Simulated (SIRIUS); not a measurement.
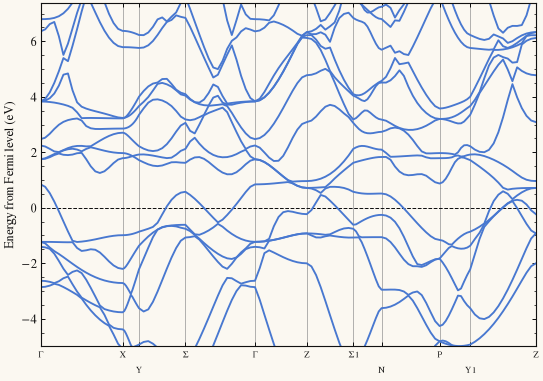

Band structure. Energies are counted from the Fermi level. The path runs straight from each named point to the next.

Question: Which Bravais lattice do the labels of the path belong to?

Answer: A body-centred tetragonal lattice: the path Γ–X–Y–Σ–Γ–Z–Σ1–N–P–Y1–Z runs through the special points of its Brillouin zone.

System: TiAl₃, space group I4/mmm, 4 atoms in the primitive cell.

```cif
data_structure
_symmetry_space_group_name_H-M 'I4/mmm'
_symmetry_Int_Tables_number 139
_cell_length_a 3.8222
_cell_length_b 3.8222
_cell_length_c 8.5613
_cell_angle_alpha 90.000
_cell_angle_beta 90.000
_cell_angle_gamma 90.000
_cell_volume 125.08
loop_
_atom_site_label
_atom_site_type_symbol
_atom_site_symmetry_multiplicity
_atom_site_Wyckoff_symbol
_atom_site_fract_x
_atom_site_fract_y
_atom_site_fract_z
_atom_site_occupancy
Ti1 Ti 2 a 0.00000 0.00000 0.00000 1
Al1 Al 4 d 0.50000 0.00000 0.25000 1
Al2 Al 2 b 0.50000 0.50000 0.00000 1
```

Level of theory: PBE, all-electron FP-LAPW, no spin polarisation, no spin-orbit coupling, 10×10×10 k mesh, Fermi-Dirac smearing of 0.05 eV; code SIRIUS 7.12.0.

Question: Does this material conduct, going by its bands?

Answer: A metal: 3 bands cross the Fermi level along this path.

Question: Which levels at Z lie nearest to the Fermi level?

Answer: At Z the nearest levels lie 0.23 eV below and 0.71 eV above the Fermi level.

The cell comes from a database of computed structures, and whether it is the stable form of this composition wasn't checked. Bands are joined in order of energy, so crossings between the computed points show as kinks or gaps. In reduced coordinates of the cell that was run, X is (0, 0, 0.5), Y is (−0.1, 0.1, 0.5), Σ is (−0.3, 0.3, 0.3), Z is (0.5, 0.5, −0.5), Σ1 is (0.3, 0.7, −0.3), N is (0, 0.5, 0), P is (0.25, 0.25, 0.25) and Y1 is (0.5, 0.5, −0.1).

The PBE band structure behind this (4 atoms in its input) took 5.7 min of wall time on one thread of AMD EPYC 7R43 (Zen 3). The host was shared, so the time is rough.
